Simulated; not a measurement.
## Single-point calculation of Ti (charge −0.2)

Ti (1 atom in the cell, total charge −0.2), computed with DFT PBE, scalar-relativistic, plane waves, PAW, no spin polarisation.

The structure derives from an entry of the Crystallography Open Database.

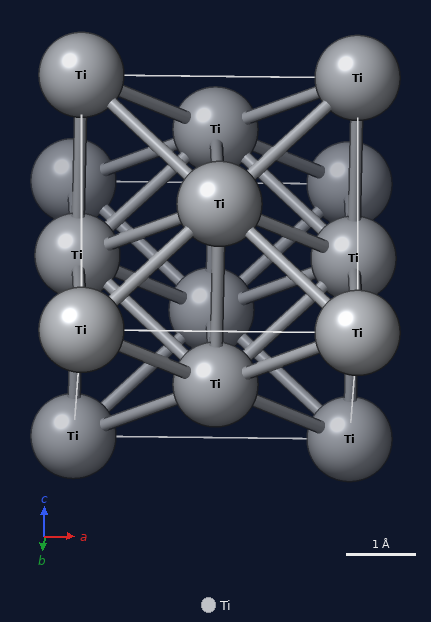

Figure 1. The structure (ball-and-stick view of the cell 4 times as large as that of the calculation, set on its symmetry axes, seen at an oblique angle). Near neighbours in the crystal (not all of them lie inside the picture): Ti has 12 Ti at 2.87 Å.

Input:
```yaml
crystal:
  lattice:
    - [0.0, 2.03, 2.03]
    - [2.03, 0.0, 2.03]
    - [2.03, 2.03, 0.0]
  atoms:
    - { symbol: Ti, position: [0.0, 0.0, 0.0] }
total_charge: -0.2
basis:
  ecutwfc: 500
  fft_grid_basis: typed
kpoints:
  mp_grid: { grid: [14, 14, 14] }
hamiltonian:
  xc: pbe
scf:
  occupations: { method: gaussian, width: 0.05 }
output:
  forces: true
  stress: true
  eigenvalues: true
  bader: true
  write_density: true
  volumetric_format: npy
```

Run on 2 threads of Intel Xeon (Sapphire Rapids), 32 GiB of memory available, shared host.

Launch command:
```bash
dft run input.yaml --threads 2 --pin off --max-ram 4096MiB --backend cpu --events-out ev --progress --plain --runs-dir out
```

Log:
```
Engine: dft, x86_64-unknown-linux-gnu
Pseudopotentials: kind: paw
Pseudopotential: Ti, paw, valence charge 12, recommended cutoff 420 eV (normal), Ti.paw
Functional definition: PBE
  parameter kappa = 0.804
  parameter beta = 0.06672455060314922
  exchange = pbe_x(kappa = kappa, mu = beta*pi^2/3)
  correlation = pbe_c(beta = beta)
Crystal: 1 atoms, lattice volume = 16.731 Å³
Basis set: ecut = 500 eV, 411 PW (Γ), exchange–correlation on 48×48×48 points (8 copies of the dense FFT grid, shifted against one another)
Bands: 11, of which v1, the nominal top of the filled ones, is band 6 counted from 1 (5 counted from 0)
Symmetry: 48 space group operations
Space group: Fm-3m (ITA 225), of the structure as read, at distance tolerance 2.6e-5 Å
k-points: 104 of 2744
Non-local potential: Ti, projectors of the file, l = 0: 3, l = 1: 2, l = 2: 3, l = 3: 1
PAW form: soft (Blöchl's): semilocal exchange-correlation on the pseudo side does not see the compensation charge
PAW one-centre angular grid: Ti, 590 points (default); XC on 64 Gauss nodes
Initial density: superposition of atomic densities (neutral atoms scaled as one to the charged cell's electrons: chi_scale 0, normalization atom), corrected by the library's trained network
Initial wavefunctions: pseudopotential atomic-orbital guess
Functional: x = pbe(κ = 0.804, μ = 0.2195149727645171), c = pbe(β = 0.06672455060314922)
SCF iter   1: F=—  HF=-2496.967220 eV  |F-HF|=—  |Δ(HF+E_count)|=         —  Δρ=5.30e-2  dr2=4.44e-1  ethr=1.77e-3  ⟨swp⟩=4.5  Hψ=5753  notcnv=0
preconditioner: auto → none  [metal: Δε(μ)=0.036 eV  Ē_g=6.345 eV  σ=0.050 eV  W_gap=0.39  n_scr=0 (ndim 8)  ℏωp=18.6 eV  f_vac=0.000  D(μ)=1.74/eV (n_scr^D=14)]
SCF iter   2: F=—  HF=-2496.831316 eV  |F-HF|=—  |Δ(HF+E_count)|=   1.36e-1  Δρ=1.48e-2  dr2=3.34e-2  ethr=1.77e-3  ⟨swp⟩=2.3  Hψ=2934  notcnv=0  defer=80
SCF iter   3: F=—  HF=-2496.820296 eV  |F-HF|=—  |Δ(HF+E_count)|=   1.10e-2  Δρ=9.56e-4  dr2=6.83e-5  ethr=2.73e-4  ⟨swp⟩=2.3  Hψ=1962  notcnv=0  defer=80
SCF iter   4: F=—  HF=-2496.822142 eV  |F-HF|=—  |Δ(HF+E_count)|=   1.85e-3  Δρ=6.38e-4  dr2=6.71e-5  ethr=5.60e-7  ⟨swp⟩=2.0  Hψ=2140  notcnv=0  defer=80
SCF iter   5: F=—  HF=-2496.822150 eV  |F-HF|=—  |Δ(HF+E_count)|=   8.09e-6  Δρ=4.75e-5  dr2=2.82e-7  ethr=5.50e-7  ⟨swp⟩=2.8  Hψ=1628  notcnv=0  defer=80
SCF iter   6: F=-2496.822150 eV  HF=-2496.822150 eV  |F-HF|=5.76e-9  |Δ(HF+E_count)|=   7.89e-8  Δρ=8.65e-6  dr2=6.94e-9  ethr=8.20e-10  ⟨swp⟩=7.2  Hψ=5134  notcnv=0
SCF 1 converged in 6 iterations: F = -2496.822150 eV  dr2 = 6.94e-9
  greatest PAW one-centre occupation: 0.999 electrons in one spin orbital (limit 2), on the Ti atom at site 0 (counted from 0), in its partial waves of l = 0
```

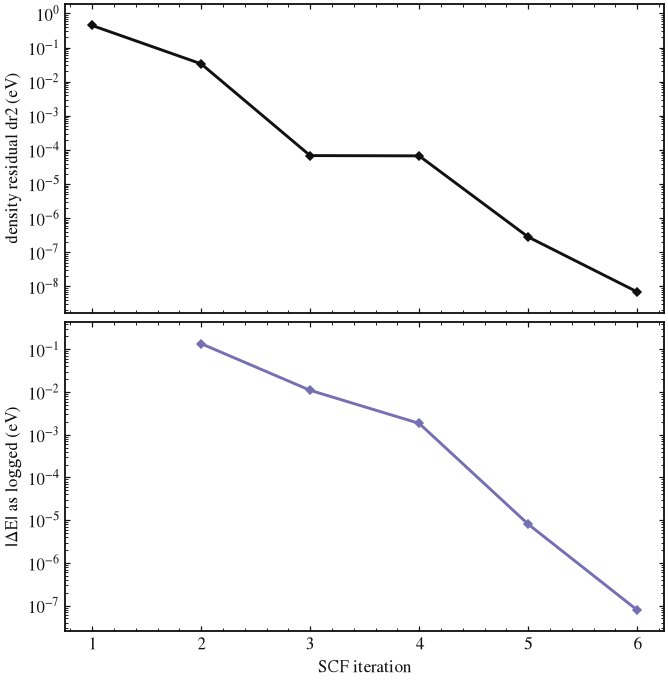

Figure 2. Convergence of the self-consistent field: density residual dr2 and size of the energy change against the SCF iteration. The residual falls at every step.

```
SCF converged after 6 iterations
Free energy (F): -2496.822150 eV
Harris-Foulkes:  -2496.822150 eV  (|F-HF|=5.76e-9)
Internal energy: -2496.820331 eV  (E = F + TS)
E sigma→0 (E₀):  -2496.821240 eV
Entropy (-TS):   -0.001820 eV (-1.820 meV/atom)
Fermi energy:    13.926539 eV
--- Per-component energies (eV) ---
  E_band       = -146.116681
  E_kinetic    = 277.378968
  E_local      = -793.038116  (includes V_loc(G=0)·N_el)
  E_nonlocal   = 9.143437
  E_hartree    = 328.892135
  E_xc         = -99.749373
  E_vxc        = -124.958815  (∫ρ·V_xc dr)
  E_paw        = -1048.642538  (= ΣΔE_a)
  E_vpaw       = -172.428425  (= ΣTr[D̂ρ^β])
  E_aug_tail   = 0.000076  (compensation charges beyond the density's cutoff)
  E_ewald      = -1170.804918
  E_smearing   = -0.001820  (= −TS)
  E_closure    = -0.000000  (closes the sum)
  E_deformation_potential = -4.680909  (in the stress; not in F)
  Σ components = -2496.822150   (vs F -2496.822150, Δ=0.00e0)
--- Forces (eV/Å), atoms counted from 1 ---
  atom   1  Ti    -0.00000000    -0.00000000     0.00000000
  max |Σ_I F_I| component: 2.16e-32 eV/Å
--- Stress (GPa, compression-positive) ---
       -9.117423      -0.000000      -0.000000
       -0.000000      -9.117423       0.000000
        0.000000      -0.000000      -9.117423
  P = ⅓ Tr σ = -9.1174 GPa (-91.174 kbar)
--- Band table (eV; the first three rows and the last of 104) ---
  k-point 0: bands = ["-42.6129", "-18.4487", "-18.4487", "-18.4487", "7.5467", "14.7858", "14.7858", "14.7858", "16.5442", "16.5442", "29.1455"]
  k-point 1: bands = ["-42.6057", "-18.4886", "-18.4536", "-18.4536", "7.7177", "14.6744", "14.8488", "14.8488", "16.5021", "16.5021", "29.3018"]
  k-point 2: bands = ["-42.5856", "-18.5994", "-18.4673", "-18.4673", "8.2104", "14.3895", "14.9935", "14.9935", "16.4307", "16.4307", "29.4343"]
  k-point 103: bands = ["-42.4188", "-18.9965", "-18.8965", "-18.7302", "12.1053", "13.0612", "13.8466", "16.2114", "17.9958", "21.8062", "23.2320"]
--- Bader charges: 1 site ---
  site symbol  charge [e]  shift [e] shared [e]
     0     Ti     -0.1896     0.0000    -0.2000
  maxima off the nuclei: 3, with 0.0104 electrons
  on the straight line to a nucleus their density falls by 5.5e-5 to 1.9e-4 of itself; PAW files or a low cutoff
  can make one that falls by little (a run on other files and one at a higher cutoff tell): if they did, read the shared
  charge, to which what the maxima have on the atom's side is counted
  estimated error of the sums over rays = 2.0e-4 e
```

Summary:

```tsv
quantity	value
outcome	converged
space group (tolerance 0.01 Å)	Fm-3m (225)
electrons treated	12.200
free energy	−2496.8222 eV
Fermi energy	13.927 eV
gap on the k-point mesh	none (metallic)
pressure	−9.12 GPa
largest force (length of the vector)	under 0.001 eV/Å
wall time	2.8 s (CPU time 5.2 s)
peak memory	0.37 GiB
```
